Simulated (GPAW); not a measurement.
**HfS2: what the settings do to the optical spectrum**

Aim: to see which settings the spectrum of HfS2 depends on, and what each costs.

Calculated with GPAW 26.7.0; DFT, LDA, plane-wave PAW (GPAW data sets), scalar-relativistic, RPA, optical limit.

### Step 1. The starting structure

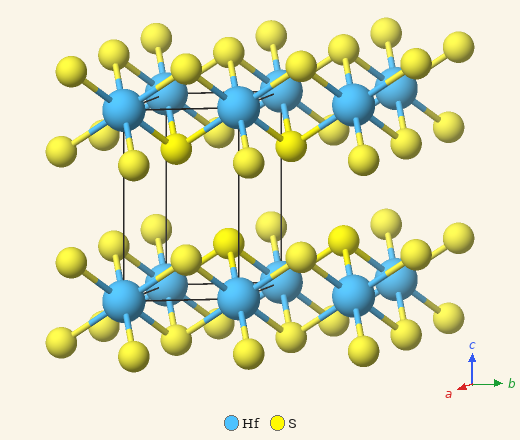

The starting structure, seen slightly off an axis (hafnium blue, sulfur yellow). 1×2×1 cells are drawn. Some periodic images of atoms are drawn too.

Structure file:

```
Hf S
1.0
     3.63966    0.00000    0.00000
    -1.81983    3.15204    0.00000
     0.00000    0.00000    6.05556
Hf S
1 2
Direct
  0.00000 0.00000 0.00000
  0.33333 0.66667 0.23605
  0.66667 0.33333 0.76395
```

### Step 2. Ground state

First the ground state: is it a metal or has it a gap?

This step: DFT, LDA, plane-wave PAW (GPAW data sets), scalar-relativistic, ground state (GPAW 26.7.0).

The input, gs.py:

```python
from ase import Atoms
from ase.dft.bandgap import bandgap
from gpaw import GPAW, PW, FermiDirac

atoms = Atoms(['Hf', 'S', 'S'],
              cell=[[3.639664179986, 0.000000000000, 0.000000000000],
                    [-1.819832089993, 3.152041641112, 0.000000000000],
                    [0.000000000000, 0.000000000000, 6.055562470000]],
              scaled_positions=[[0.000000000000, 0.000000000000, 0.000000000000],
                                [0.333333333333, 0.666666666667, 0.236047950000],
                                [0.666666666667, 0.333333333333, 0.763952050000]],
              pbc=[True, True, True])
atoms.calc = GPAW(mode=PW(400), xc='LDA', kpts={'size': (9, 9, 4), 'gamma': True},
                  occupations=FermiDirac(0.05), maxiter=150, txt='gs.txt')
print('energy (eV)', atoms.get_potential_energy())
print('Fermi level (eV)', atoms.calc.get_fermi_level())
print('valence electrons', atoms.calc.get_number_of_electrons())
print('gap (eV)', bandgap(atoms.calc, output=None)[0])
print('direct gap (eV)', bandgap(atoms.calc, direct=True, output=None)[0])
atoms.calc.write('gs.gpw')
```

The run is started by

```console
$ OMP_NUM_THREADS=1 python gs.py
```

Numbers of over 12 decimals in the logs are rounded to 6 here.

Output:

```text
__  _  _
 | _ |_)|_||  |
 |__||  | ||/\| - 26.7.0

Versions:
  Python: 3.12.14
  ASE:    3.29.0
  Numpy:  2.5.5
  Scipy:  1.18.1
  Libxc:  7.0.0

Input parameters:
  mode=PW(ecut=400.0),
  kpts=MonkhorstPack(size=(9, 9, 4), gamma=True),
  maxiter=150,
  occupations=Occupations(name='fermi-dirac', width=0.05, fixmagmom=False),
  xc=XC(name='LDA')

Diagonalizing LCAO Hamiltonian
Converting LCAO to pw mode

            S

[...]
|         17 |        10.080 |     0.000 |
|         18 |        10.327 |     0.000 |

Gap: 1.058 eV
Transition (v -> c):
  (s=0, k=4, n=11, [0.11, 0.00, 0.00]) -> (s=0, k=35, n=12, [0.44, 0.00, 0.50])
Direct/indirect transitions are different
Direct gap: 1.835 eV
Transition at: (s=0, k=18, n=11, [0.33, 0.00, -0.25])

--- standard output ---
energy (eV) -22.381645
Fermi level (eV) 5.117161
valence electrons 24.0
gap (eV) 1.058258
direct gap (eV) 1.834691
[key lines of the parts left out:]
Converged in 9 steps
Free energy:     -22.381646
dipole moment: (-6.631763, -11.486551, -22.067451)  # |e|*Ang
```

Wall time 20 s (1 thread of Arm Neoverse V1, shared host); peak memory 0.16 GiB.

Numbers from this step:

| Item | Value |
| --- | --- |
| energy | -22.38 eV |
| Fermi energy | 5.117 eV |
| gap on the k-mesh | 1.058 eV |
| direct gap on the mesh | 1.835 eV |
| electrons | 24 |

There is a gap, 1.06 eV on this mesh (points off the mesh can give less), so no carriers' term is needed.

### Step 3. Bands for the response

The response needs many more empty bands than the density does.

This step: DFT, LDA, plane-wave PAW (GPAW data sets), scalar-relativistic, bands at fixed density (GPAW 26.7.0).

The input, nscf.py:

```python
from ase.dft.bandgap import bandgap
from gpaw import GPAW, FermiDirac

calc = GPAW('gs.gpw').fixed_density(kpts={'size': (12, 12, 8), 'gamma': True}, nbands=52, convergence={'bands': 46},
                                    occupations=FermiDirac(0.001), txt='nscf.txt')
print('gap (eV)', bandgap(calc, output=None)[0])
print('direct gap (eV)', bandgap(calc, direct=True, output=None)[0])
print('top band over the Fermi level (eV)', min(calc.get_eigenvalues(kpt=k)[45] for k in range(len(calc.get_ibz_k_points()))) - calc.get_fermi_level())
calc.write('full.gpw', mode='all')
```

The run is started by

```console
$ OMP_NUM_THREADS=1 python nscf.py
```

Output:

```text
Diagonalizing LCAO Hamiltonian
Converting LCAO to pw mode
convergence criteria:
- Maximum integral of absolute [eigenst]ate change: 4e-08 eV^2 / valence electron
maximum number of iterations: 150

SCF iterations
|iter     |      energy | eigst |  dens |
|iter:   1||             | +3.43 |       |
|iter:   2||             | +2.20 |       |
|iter:   3||             | +1.22 |       |
[...]
|iter:  11||             | -6.21 |       |
|iter:  12||             | -6.93 |       |
|iter:  13||             | -7.51c|       |
SCF steps: 13
  __  _  _
 | _ |_)|_||  |
 |__||  | ||/\| - 26.7.0

Versions:
  Python: 3.12.14
  ASE:    3.29.0
  Numpy:  2.5.5
  Scipy:  1.18.1
  Libxc:  7.0.0

Input parameters:
  mode=PW(ecut=400.0),
  convergence={'bands': 46},
  gpts=array([18, 18, 28]),
  kpts=MonkhorstPack(size=(12, 12, 8), gamma=True),
  maxiter=150,
  nbands=52,
  occupations=Occupations(name='fermi-dirac', width=0.001, fixmagmom=False),
  parallel={},
  xc=XC(name='LDA')

--- standard output ---
gap (eV) 1.039951
direct gap (eV) 1.783540
top band over the Fermi level (eV) 27.036464
```

Wall time 3.4 min (1 thread); peak memory 0.32 GiB.

This step gave:

```
gap on the k-mesh      : 1.040 eV
direct gap on the mesh : 1.784 eV
```

### Step 4. Dielectric function, RPA

Local fields let the induced charge screen the field inside the cell, which as a rule lowers ε, most along directions where the density is uneven.

This step: DFT, LDA, plane-wave PAW (GPAW data sets), scalar-relativistic, RPA, optical limit (GPAW 26.7.0).

The input, df.py:

```python
from gpaw.response.df import DielectricFunction

df = DielectricFunction('full.gpw', frequencies={'type': 'nonlinear', 'domega0': 0.03, 'omega2': 8},
                        ecut=80,
                        eta=0.1,
                        nbands=46,
                        txt='df.txt')
for direction in ['x', 'z']:
    df.get_dielectric_function(xc='RPA', direction=direction, filename=f'df_{direction}.csv')
```

The run is started by

```console
$ OMP_NUM_THREADS=1 python df.py
```

Output:

```text
Using integrator: PointIntegrator
NonLinearFrequencyDescriptor(from 0.000 to 92.916 eV, 534 points)
Nonperiodic BCs:  [False False False]
Using integrator: PointIntegrator
NonLinearFrequencyDescriptor(from 0.000 to 92.916 eV, 534 points)
Nonperiodic BCs:  [False False False]

Calculating chi0 body with:
    Ground state adapter containing:
    Number of spins: 1
    Number of kpoints: 1152
    Number of irreducible kpoints: 131
    Number of completely occupied states: 12
    Number of partially occupied states: 12

    Linear response parametrization:
    q_c: [0.0, 0.0, 0.0]
[...]
Calculating chi0 optical extensions with:
    Ground state adapter containing:
    Number of spins: 1
    Number of kpoints: 1152
    Number of irreducible kpoints: 131
    Number of completely occupied states: 12
    Number of partially occupied states: 12

    Linear response parametrization:
    Number of frequency points: 534
    Planewave cutoff: 80.0
    Number of bands: 46
    Number of planewaves: 111
    Broadening (eta): 0.1
Integrating chi0 head and wings.

Symmetries of q_c:
    Direct symmetries (Uq -> q): 12
    Indirect symmetries (TUq -> q): 0
In total 12 allowed symmetries.

131 groups of equivalent kpoints. 88.628472% reduction.

Integral kind: spectral function wings
```

Run time: 36 s. Hardware: 1 thread; peak memory 0.53 GiB.

Read-outs, printed or worked out from the files:

- electronic dielectric constant ε∞, mean over x, y and z (by symmetry where fewer were run): 7.680
- main peak of Im epsilon, first axis: 2.448 eV

The Im ε has structure finer than the step of the table below, so its rows give means over 1 eV, whole bins alone (the curve runs from 0 to 19.9 eV). Peaks (eV: height): E ∥ x 2.4: 17.5, 6.1: 8.12; E ∥ z 2.2: 1.97, 3.0: 2.04, 9.8: 5.78.

Values under the direct gap are tails of Lorentzian lines. Table of Im ε by photon energy; means over each step:

| photon energy (eV) | E ∥ x | E ∥ z |
| --- | --- | --- |
| 1 | 0.286 | 0.0574 |
| 2 | 7.48 | 1.13 |
| 3 | 9.30 | 1.43 |
| 4 | 3.34 | 1.24 |
| 5 | 5.26 | 1.63 |
| 6 | 7.42 | 2.02 |
| 7 | 6.45 | 2.48 |
| 8 | 4.46 | 3.95 |
| 9 | 3.49 | 4.27 |
| 10 | 2.92 | 4.81 |
| 11 | 1.56 | 3.58 |
| 12 | 1.23 | 1.93 |
| 13 | 1.35 | 1.62 |
| 14 | 1.31 | 1.94 |
| 15 | 1.20 | 1.68 |
| 16 | 0.973 | 1.31 |
| 17 | 0.734 | 1.15 |
| 18 | 0.637 | 0.913 |
| 19 | 0.487 | 0.733 |

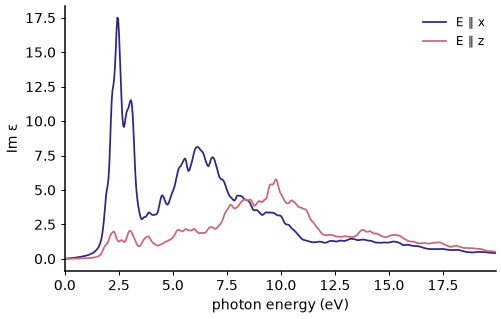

Im ε against photon energy.

### Step 5. Fewer bands

The geometry of step 4 again, with the band count changed.

How many empty bands does the window need?

df.py: that of step 4 with these lines changed.

```diff
@@ -5,5 +5,5 @@
                         eta=0.1,
-                        nbands=46,
+                        nbands=23,
                         txt='df.txt')
-for direction in ['x', 'z']:
+for direction in ['x']:
     df.get_dielectric_function(xc='RPA', direction=direction, filename=f'df_{direction}.csv')
```

The run is started by

```console
$ OMP_NUM_THREADS=1 python df.py
```

Output:

```text
Using integrator: PointIntegrator
NonLinearFrequencyDescriptor(from 0.000 to 75.754 eV, 514 points)
Nonperiodic BCs:  [False False False]
Using integrator: PointIntegrator
NonLinearFrequencyDescriptor(from 0.000 to 75.754 eV, 514 points)
Nonperiodic BCs:  [False False False]

Calculating chi0 body with:
    Ground state adapter containing:
    Number of spins: 1
    Number of kpoints: 1152
    Number of irreducible kpoints: 131
    Number of completely occupied states: 12
    Number of partially occupied states: 12

    Linear response parametrization:
    q_c: [0.0, 0.0, 0.0]
[...]
Calculating chi0 optical extensions with:
    Ground state adapter containing:
    Number of spins: 1
    Number of kpoints: 1152
    Number of irreducible kpoints: 131
    Number of completely occupied states: 12
    Number of partially occupied states: 12

    Linear response parametrization:
    Number of frequency points: 514
    Planewave cutoff: 80.0
    Number of bands: 23
    Number of planewaves: 111
    Broadening (eta): 0.1
Integrating chi0 head and wings.

Symmetries of q_c:
    Direct symmetries (Uq -> q): 12
    Indirect symmetries (TUq -> q): 0
In total 12 allowed symmetries.

131 groups of equivalent kpoints. 88.628472% reduction.

Integral kind: spectral function wings
```

The job ended after 18 s (1 thread; peak memory 0.52 GiB).

Numbers from this step:

- electronic dielectric constant ε∞ along x: 9.243
- main peak of Im epsilon, first axis: 2.452 eV

The runs together. The Im ε by photon energy; read off at these points:

| photon energy (eV) | base run | fewer bands |
| --- | --- | --- |
| 0.0 | 0 | 0 |
| 1.0 | 0.239 | 0.234 |
| 2.0 | 5.53 | 5.33 |
| 2.4 | 16.7 | 16.3 |
| 2.5 | 16.6 | 16.4 |
| 3.0 | 11.3 | 11.3 |
| 4.0 | 3.25 | 3.28 |
| 5.0 | 4.92 | 4.85 |
| 6.0 | 7.82 | 7.77 |
| 6.1 | 8.10 | 8.06 |
| 6.2 | 8.07 | 8.05 |
| 7.0 | 6.80 | 6.93 |
| 8.0 | 4.59 | 4.67 |
| 9.0 | 3.38 | 3.44 |
| 10.0 | 3.11 | 3.20 |
| 11.0 | 1.42 | 1.49 |
| 12.0 | 1.17 | - |
| 13.0 | 1.32 | - |
| 14.0 | 1.34 | - |
| 15.0 | 1.19 | - |
| 16.0 | 0.978 | - |
| 17.0 | 0.706 | - |
| 18.0 | 0.641 | - |
| 19.0 | 0.479 | - |

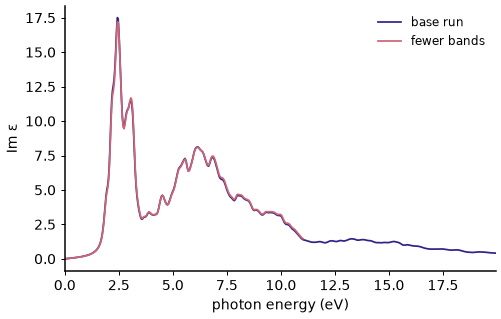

Im ε, plotted against photon energy.

ε∞ along x goes from 9.37 to 9.24 and the main peak stays at 2.45 eV, at about the same cost with the bands' step included (this step alone took 18 s, against 36 s). The two runs hold different numbers of directions, so their times don't compare closely.

### Step 6. Broadening, 0.02 eV

Only the lines' width or shape changes, not the transitions.

df.py: that of step 5 with these lines changed.

```diff
@@ -4,4 +4,4 @@
                         ecut=80,
-                        eta=0.1,
-                        nbands=23,
+                        eta=0.02,
+                        nbands=46,
                         txt='df.txt')
```

The run is started by

```console
$ OMP_NUM_THREADS=1 python df.py
```

Output:

```text
Using integrator: PointIntegrator
NonLinearFrequencyDescriptor(from 0.000 to 92.916 eV, 534 points)
Nonperiodic BCs:  [False False False]
Using integrator: PointIntegrator
NonLinearFrequencyDescriptor(from 0.000 to 92.916 eV, 534 points)
Nonperiodic BCs:  [False False False]

Calculating chi0 body with:
    Ground state adapter containing:
    Number of spins: 1
    Number of kpoints: 1152
    Number of irreducible kpoints: 131
    Number of completely occupied states: 12
    Number of partially occupied states: 12

    Linear response parametrization:
    q_c: [0.0, 0.0, 0.0]
[...]
Calculating chi0 optical extensions with:
    Ground state adapter containing:
    Number of spins: 1
    Number of kpoints: 1152
    Number of irreducible kpoints: 131
    Number of completely occupied states: 12
    Number of partially occupied states: 12

    Linear response parametrization:
    Number of frequency points: 534
    Planewave cutoff: 80.0
    Number of bands: 46
    Number of planewaves: 111
    Broadening (eta): 0.02
Integrating chi0 head and wings.

Symmetries of q_c:
    Direct symmetries (Uq -> q): 12
    Indirect symmetries (TUq -> q): 0
In total 12 allowed symmetries.

131 groups of equivalent kpoints. 88.628472% reduction.

Integral kind: spectral function wings
```

Run time: 35 s. Hardware: 1 thread; peak memory 0.53 GiB.

Read-outs, printed or worked out from the files:

```
electronic dielectric constant ε∞ along x : 9.378
```

The sum runs over mesh points 0.17 Å⁻¹ apart with no interpolation, so peaks are partly noise of the mesh and static values carry its error.

The Im ε has structure finer than the step of the table below, so its rows give means over 2 eV, whole bins alone (the curve runs from 0 to 19.9 eV). Peaks (eV: height): base run 2.4: 17.5, 6.1: 8.12; broadening, 0.02 eV 1.9: 6.38, 2.2: 18.9, 2.5: 27.7, 3.1: 16.4, 5.6: 8.72, 6.0: 9.01.

The runs together. Table of Im ε by photon energy; means over each step:

| photon energy (eV) | base run | broadening, 0.02 eV |
| --- | --- | --- |
| 2 | 6.69 | 6.97 |
| 4 | 4.56 | 4.45 |
| 6 | 7.02 | 7.29 |
| 8 | 4.61 | 4.62 |
| 10 | 2.74 | 2.75 |
| 12 | 1.26 | 1.21 |
| 14 | 1.30 | 1.31 |
| 16 | 0.980 | 0.980 |
| 18 | 0.617 | 0.609 |

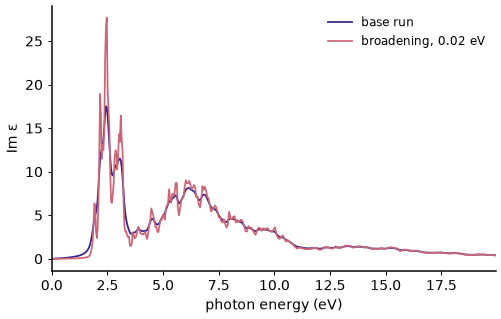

Im ε, plotted against photon energy.

ε∞ along x hardly moves (9.370 to 9.378), at about the same cost with the bands' step included (this step alone took 35 s, against 36 s). The two runs hold different numbers of directions, so their times don't compare closely.

### Step 7. A changed input

In this try the input is made faulty on purpose, to show what that does.

df.py: that of step 6 with these lines changed.

```diff
@@ -4,4 +4,4 @@
                         ecut=80,
-                        eta=0.02,
-                        nbands=46,
+                        eta=0.1,
+                        nbands=13,
                         txt='df.txt')
```

The run is started by

```console
$ OMP_NUM_THREADS=1 python df.py
```

Output:

```text
Using integrator: PointIntegrator
NonLinearFrequencyDescriptor(from 0.000 to 64.819 eV, 497 points)
Nonperiodic BCs:  [False False False]
Using integrator: PointIntegrator
NonLinearFrequencyDescriptor(from 0.000 to 64.819 eV, 497 points)
Nonperiodic BCs:  [False False False]

Calculating chi0 body with:
    Ground state adapter containing:
    Number of spins: 1
    Number of kpoints: 1152
    Number of irreducible kpoints: 131
    Number of completely occupied states: 12
    Number of partially occupied states: 12

    Linear response parametrization:
    q_c: [0.0, 0.0, 0.0]
    Number of frequency points: 497
    Planewave cutoff: 80.0
    Number of bands: 13
    Number of planewaves: 111
    Broadening (eta): 0.1

Integrating chi0 body.

Symmetries of q_c:
    Direct symmetries (Uq -> q): 12
    Indirect symmetries (TUq -> q): 0
In total 12 allowed symmetries.

131 groups of equivalent kpoints. 88.628472% reduction.

Integral kind: spectral function

Calculating chi0 optical extensions with:
    Ground state adapter containing:
    Number of spins: 1
    Number of kpoints: 1152
    Number of irreducible kpoints: 131
    Number of completely occupied states: 12
    Number of partially occupied states: 12

    Linear response parametrization:
    Number of frequency points: 497
    Planewave cutoff: 80.0
    Number of bands: 13
    Number of planewaves: 111
    Broadening (eta): 0.1
Integrating chi0 head and wings.

Symmetries of q_c:
    Direct symmetries (Uq -> q): 12
    Indirect symmetries (TUq -> q): 0
In total 12 allowed symmetries.

131 groups of equivalent kpoints. 88.628472% reduction.

Integral kind: spectral function wings
```

The job ended after 10 s (1 thread; peak memory 0.51 GiB).

The run finished. A setting was moved off its sound value on purpose, so it serves as a test and not as the result.

The fault put into the input: too few bands in the response.

The cure is to go back to the base run's input.

ε∞ along x goes from 9.37 to 5.64 and the main peak goes from 2.45 to 2.46 eV, at about the same cost with the bands' step included (this step alone took 10 s, against 36 s).

The Im ε has structure finer than the step of the table below, so its rows give means over 1 eV, whole bins alone (the curve runs from 0 to 19.9 eV). Peaks (eV: height): sound run 2.4: 17.5, 6.1: 8.12; this run 2.5: 16.8, 3.1: 11.5.

The runs together. The Im ε by photon energy; means over each step:

| photon energy (eV) | sound run | this run |
| --- | --- | --- |
| 1 | 0.286 | 0.241 |
| 2 | 7.48 | 6.84 |
| 3 | 9.30 | 8.48 |
| 4 | 3.34 | 2.55 |
| 5 | 5.26 | 1.14 |
| 6 | 7.42 | 0.198 |
| 7 | 6.45 | 0.0575 |
| 8 | 4.46 | 0.0230 |
| 9 | 3.49 | 0.0144 |
| 10 | 2.92 | 0.01000 |
| 11 | 1.56 | 0.00771 |
| 12 | 1.23 | 0.0112 |
| 13 | 1.35 | 0.0597 |
| 14 | 1.31 | 0.0666 |
| 15 | 1.20 | 0.00993 |
| 16 | 0.973 | 0.00294 |
| 17 | 0.734 | 0.00211 |
| 18 | 0.637 | 0.00167 |
| 19 | 0.487 | 0.00139 |

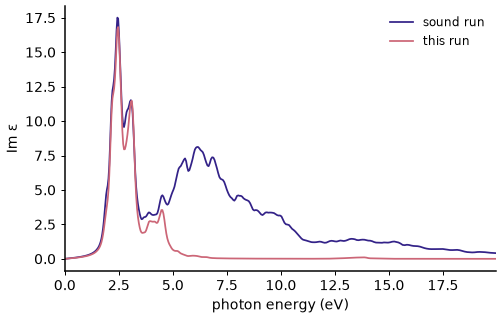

Im ε against photon energy.

[end of part 1 of 2]

[Machine, clock and banner lines and Python warnings are left out of the logs.]

[Logs are printed without paths, hosts, clocks, repeated set-up lines and the standing remarks that a program may print on its own settings, such as how far it seeks lower states.]

[Hosts, paths, dates, database ids (printed as entryN), source tags and the programs' standing remarks are cut or masked in the printed files.]
